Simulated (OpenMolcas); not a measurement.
## Run report: Cu³⁺, multiconfigurational calculation

System: Cu³⁺, among 4 point charges of −1 e at 2.03 Å, tetrahedron (Td), whose field is part of the energies.
Method: state-averaged SS-CASPT2, IPEA shift 0.25, imaginary shift 0.1 hartree, closed shells 3s 3p correlated, active space 8 electrons in the shell 3d, basis ANO-RCC-VDZP, DKH2 scalar Hamiltonian, spin-orbit coupling by RASSI with atomic mean-field integrals (OpenMolcas).

Input:
```
&GATEWAY
Coord
1

Cu 0.0 0.0 0.0
Basis=ANO-RCC-VDZP
Group=NoSym
NoMove
AngMom=0.0 0.0 0.0
AMFI
XField
4 Angstrom 0
1.172021 1.172021 1.172021 -1.000000
1.172021 -1.172021 -1.172021 -1.000000
-1.172021 1.172021 -1.172021 -1.000000
-1.172021 -1.172021 1.172021 -1.000000
&SEWARD
&RASSCF
FileOrb=start.orb
Symmetry=1
Spin=3
nActEl=8 0 0
Inactive=9
Ras2=5
CIRoot=10 10 1
SDav=10
CIMx=300
Iter=120 100
PrWF=0.3
OrbListing=Nothing
MaxOrb=0
>>> COPY $Project.JobIph JOB001
&RASSCF
FileOrb=start.orb
Symmetry=1
Spin=1
nActEl=8 0 0
Inactive=9
Ras2=5
CIRoot=15 15 1
SDav=15
CIMx=300
Iter=120 100
PrWF=0.3
OrbListing=Nothing
MaxOrb=0
>>> COPY $Project.JobIph JOB002
&RASSI
NrOfJobIphs=2 10 15
1 2 3 4 5 6 7 8 9 10
1 2 3 4 5 6 7 8 9 10 11 12 13 14 15
IphNames
JOB001
JOB002
EJob
SpinOrbit
DIPRint=1.0
SOCoupling=1000.0
Subsets=2
Property=9
'ANGMOM' 1 'ANGMOM' 2 'ANGMOM' 3 'MLTPL  1' 1 'MLTPL  1' 2 'MLTPL  1' 3
'AMFI' 1 'AMFI' 2 'AMFI' 3
SOProperty=3
'ANGMOM' 1 'ANGMOM' 2 'ANGMOM' 3
>>> COPY JOB001 $Project.JobIph
&CASPT2
Multistate=10 1 2 3 4 5 6 7 8 9 10
NoMult
Frozen=5
IPEA=0.25
Imaginary=0.1
MaxIter=60
WThr=0.0 0.3 0.05
PrWF=0.5
NoMix
>>> COPY JOB002 $Project.JobIph
&CASPT2
Multistate=15 1 2 3 4 5 6 7 8 9 10 11 12 13 14 15
NoMult
Frozen=5
IPEA=0.25
Imaginary=0.1
MaxIter=60
WThr=0.0 0.3 0.05
PrWF=0.5
NoMix
```

The file start.orb holds starting orbitals from an earlier step. A driver script formed the levels outside the program, from RASSI's spin-orbit matrix and the CASPT2 energies (for multi-state variants, the effective Hamiltonian), averaged over the components of each term or state. The log and the time are those of the CASPT2 step.

Command:
```bash
OMP_NUM_THREADS=1 MOLCAS_MEM=1689 MOLCAS_PROJECT=a pymolcas a.inp > a.log  # once for each step of the input, in one work folder
```

The program's output (extracts):
```
--- CASPT2 ---
Orbital specifications:
      -----------------------

      Symmetry species                           1
                                                 a
      Frozen orbitals                            5
      Inactive orbitals                          4
      Active orbitals                            5
      Secondary orbitals                        20
      Deleted orbitals                           0
      Number of basis functions                 34
Type of calculation                        SS-CASPT2
      Fock operator                              state-specific
      IPEA shift                                 0.25
      Real shift                                 0.00
      Imaginary shift                            0.10
      The input orbitals will be transformed to quasi-canonical
Reference energy:       -1654.0417820461
      E2 (Non-variational):      -0.4164919661
      Shift correction:          -0.0000779829
      E2 (Variational):          -0.4165699490
      Total energy:           -1654.4583519951
      Residual norm:              0.0000000796
      Reference weight:           0.95015
      Contributions to the CASPT2 correlation energy
      Active & Virtual Only:         -0.2018407994
      One Inactive Excited:          -0.1655347443
      Two Inactive Excited:          -0.0491164224
Reference energy:       -1654.0417820461
      E2 (Non-variational):      -0.4149437345
      Shift correction:          -0.0000766827
      E2 (Variational):          -0.4150204172
      Total energy:           -1654.4568024633
      Residual norm:              0.0000000748
      Reference weight:           0.95060
      Contributions to the CASPT2 correlation energy
      Active & Virtual Only:         -0.2008775312
      One Inactive Excited:          -0.1650143234
      Two Inactive Excited:          -0.0490518799
::    CASPT2 Root  1     Total energy:  -1654.45835200
::    CASPT2 Root  2     Total energy:  -1654.45680246
::    CASPT2 Root  3     Total energy:  -1654.45671914
::    CASPT2 Root  4     Total energy:  -1654.45385195
::    CASPT2 Root  5     Total energy:  -1654.45486310
::    CASPT2 Root  6     Total energy:  -1654.45460180
::    CASPT2 Root  7     Total energy:  -1654.45047709
::    CASPT2 Root  8     Total energy:  -1654.36852620
::    CASPT2 Root  9     Total energy:  -1654.36852166
::    CASPT2 Root 10     Total energy:  -1654.36849178
--- CASPT2 ---
Orbital specifications:
      -----------------------

      Symmetry species                           1
                                                 a
      Frozen orbitals                            5
      Inactive orbitals                          4
      Active orbitals                            5
      Secondary orbitals                        20
      Deleted orbitals                           0
      Number of basis functions                 34
Type of calculation                        SS-CASPT2
      Fock operator                              state-specific
      IPEA shift                                 0.25
      Real shift                                 0.00
      Imaginary shift                            0.10
      The input orbitals will be transformed to quasi-canonical
Reference energy:       -1653.9579254175
      E2 (Non-variational):      -0.4318252568
      Shift correction:          -0.0000828660
      E2 (Variational):          -0.4319081229
      Total energy:           -1654.3898335404
      Residual norm:              0.0000000313
      Reference weight:           0.94755
      Contributions to the CASPT2 correlation energy
      Active & Virtual Only:         -0.2072355726
      One Inactive Excited:          -0.1672307126
      Two Inactive Excited:          -0.0573589716
Reference energy:       -1653.9579254175
      E2 (Non-variational):      -0.4318288478
      Shift correction:          -0.0000828618
      E2 (Variational):          -0.4319117096
      Total energy:           -1654.3898371271
      Residual norm:              0.0000000315
      Reference weight:           0.94755
      Contributions to the CASPT2 correlation energy
      Active & Virtual Only:         -0.2072245911
      One Inactive Excited:          -0.1672463250
      Two Inactive Excited:          -0.0573579316
::    CASPT2 Root  1     Total energy:  -1654.38983354
::    CASPT2 Root  2     Total energy:  -1654.38983713
::    CASPT2 Root  3     Total energy:  -1654.38983512
::    CASPT2 Root  4     Total energy:  -1654.38836984
::    CASPT2 Root  5     Total energy:  -1654.38832547
::    CASPT2 Root  6     Total energy:  -1654.33818520
::    CASPT2 Root  7     Total energy:  -1654.33819020
::    CASPT2 Root  8     Total energy:  -1654.33831761
::    CASPT2 Root  9     Total energy:  -1654.33707785
::    CASPT2 Root 10     Total energy:  -1654.33704197
::    CASPT2 Root 11     Total energy:  -1654.33406819
::    CASPT2 Root 12     Total energy:  -1654.33503795
::    CASPT2 Root 13     Total energy:  -1654.33387116
::    CASPT2 Root 14     Total energy:  -1654.33669078
::    CASPT2 Root 15     Total energy:  -1654.18011223
```

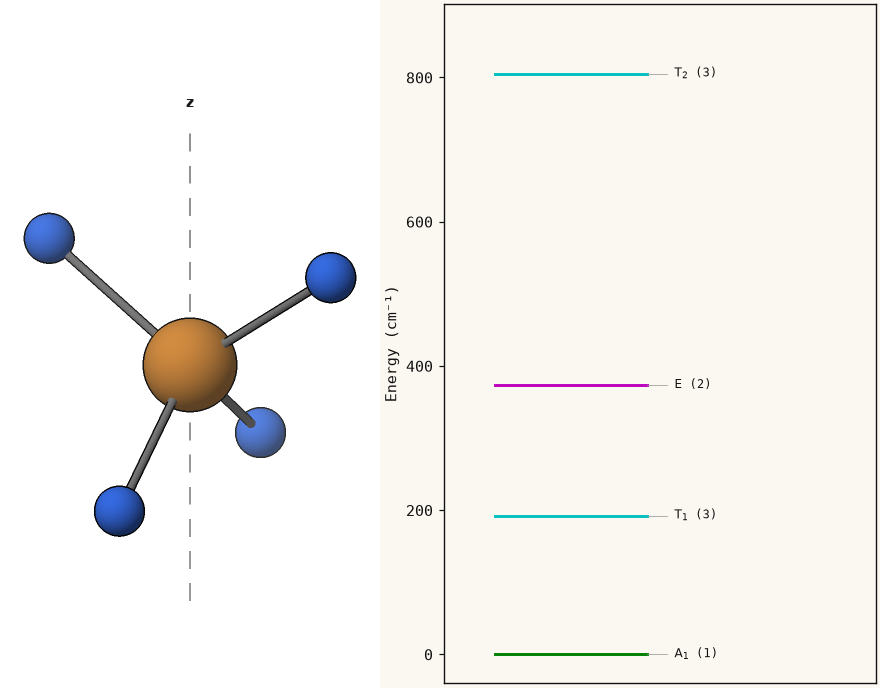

Fig. 1: Cu³⁺ (3d⁸) among 4 point charges of −1 e at 2.03 Å, arranged as: tetrahedron (Td), with its levels. Labels give the representation in O, Td, D4 or D3 as the site allows (double group for half-integer spin) where it could be assigned and, in brackets, the degeneracy; spin-free states, where drawn, share the zero of the spin-orbit levels. The ground level is A₁, non-degenerate, 100 % from states of spin multiplicity 3. The next level lies at 192 cm⁻¹ (T₁).

Key numbers:

| quantity | value |
| --- | --- |
| outcome | converged; degenerate states are split by up to 358 cm⁻¹ |
| energy of the lowest spin-free term | −1654.45729 hartree |
| energy of the lowest spin-orbit level | −1654.46392 hartree |
| CASPT2 correlation energy | −0.4155 hartree |
| largest spread among components of a term | 358.4 cm⁻¹ |
| lowest reference weight | 0.943 |
| hardware | 1 thread of Arm Neoverse V1, 24 GiB of memory available, shared host |
| wall time | 2.3 s |

Notes:

The components of ³T1, which symmetry makes degenerate, are split by 358 cm⁻¹ in CASPT2, and those of 2 more by over 50 cm⁻¹. This is an artefact; the levels of such states rest on averages and are uncertain by about as much. To bear in mind: point charges lack covalency, field too small at true ligand charges.
